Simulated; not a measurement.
# HfO2, mode at q = (0, -0.5, -0.5) of 217.7i cm⁻¹, pattern of space group no. 137: energy from the parent against largest atomic shift, fitted and tested on a withheld row

System: HfO2, mode at q = (0, -0.5, -0.5) of 217.7i cm⁻¹, pattern of space group no. 137, 2 Hf and 4 O in the cell. Cell as run: a = 3.537, b = 3.537, c = 5.002 Å, angles 90.0, 90.0, 90.0°, 6 atoms. From the study “HfO2 (Fm-3m): following an unstable mode”.

Method: DFT LDA, scalar-relativistic, plane waves, PAW; PAW set soft_1. Settings shared by all rows: cutoff 420 eV. Each path keeps the symmetry of its pattern, so a lower phase may lie along a pattern not tried. Spin-orbit coupling is left out, which can matter for the heavy elements here.

Results; the value marked ? is withheld:

| largest atomic shift (Å) | energy from the parent (meV/atom) |
| --- | --- |
| 0 | 0.00 |
| 0.04 | -1.45 |
| 0.08 | -5.32 |
| 0.14 | ? |
| 0.22 | -16.02 |
| 0.32 | 11.07 |

Q: What energy from the parent should the row at largest atomic shift = 0.14 Å hold? Fit a suitable law to the other rows.

**Law.** Measured from the parent, where it is zero, the energy is expanded in even powers of the amplitude, as for a mode whose two signs are alike. In symbols, E = c2 u² + c4 u⁴ + c6 u⁶, with energy from the parent in meV/atom.

**Fit.** Least squares on 4 rows gives c2 = -920.419, c4 = 14091.1 and c6 = -39520.5.

| largest atomic shift (Å) | computed | fit | computed − fit |
| --- | --- | --- | --- |
| 0.04 | -1.45 | -1.437 | -0.013 |
| 0.08 | -5.32 | -5.324 | 0.004 |
| 0.22 | -16.02 | -16.020 | 0.000 |
| 0.32 | 11.07 | 11.070 | 0.000 |

The quadratic term is negative, so the parent is unstable along this mode; the fit's minimum lies at u = 0.198 Å, 16.8 meV/atom down.

**Prediction.** At largest atomic shift = 0.14 Å the law predicts -12.925 meV/atom. The computed value is -12.75 meV/atom, 0.175 above the prediction (1.4 % of it). The row lies between fitted rows, so this is an interpolation.

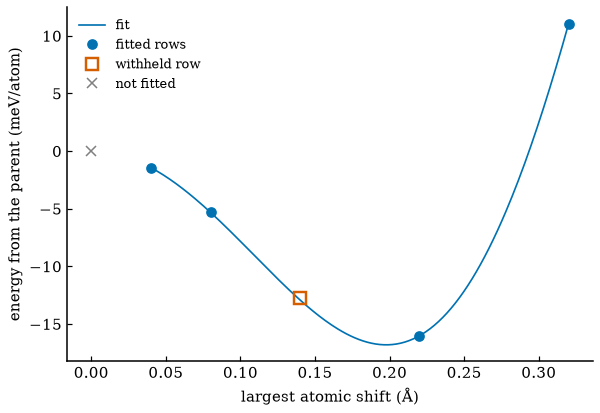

The rows, the fitted law and the withheld row.

Measured cost of this study's runs, whether or not they are used above (LDA, HfO2, cutoff 420 eV), all on 4 threads of Arm Neoverse V2, shared host:

| run | atoms | k-mesh | q-mesh | runs | wall time |
| --- | --- | --- | --- | --- | --- |
| SCF | 3 | 6×6×6 | – | 1 | 0.55 s |
| cell relaxation | 3 | 6×6×6 | – | 1 | 1.5 s |
| cell relaxation | 3 | 8×8×8 | – | 2 | 1.2 to 1.5 s each |
| DFPT phonons | 3 | 8×8×8 | – | 1 | 8.9 s |
| DFPT phonons | 3 | 8×8×8 | 4×4×4 | 3 | 87 to 94 s each |
| SCF | 3 | 8×8×8 | – | 2 | 0.53 s each |
| SCF | 6 | 6×6×6 | – | 6 | 1.8 to 1.9 s each |

[Hosts, paths, dates, database ids (printed as entryN), source tags and the programs' standing remarks are cut or masked in the printed files.]
